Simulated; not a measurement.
# Th interstitial in ThCl₄: how the atoms around it move

A Th interstitial in ThCl₄, a crystal with space group I4₁/amd: charge state +2, in a supercell of 41 atoms. The atoms were relaxed with PBEsol.

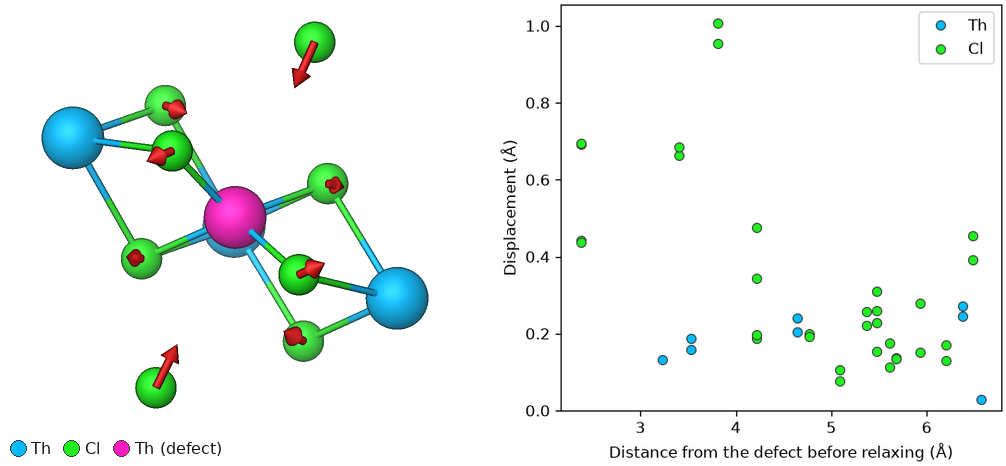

Left: the surroundings of the defect before relaxing, with arrows that show the displacements. Right: how far each other atom moves.

The nearest neighbours of the Th atom are four Cl. Their distance from it grows from 2.38 to 2.82 Å on average. They don't all do so alike: afterwards they lie between 2.77 and 2.87 Å away. Four Cl from farther out come as near as that, 2.86–2.91 Å away. Th itself leaves the site's centre by 0.14 Å. The largest displacement of another atom is 1.01 Å; beyond 5.6 Å, half the shortest distance between a defect and its periodic image, no atom moves by more than 0.46 Å.

Measured cost: 2.7 min on 4 threads of Arm Neoverse V1, shared host (relaxation of atoms, PBEsol, Th9Cl32, 41 atoms, charge +2, k-mesh 1×1×1, cutoff 420 eV).
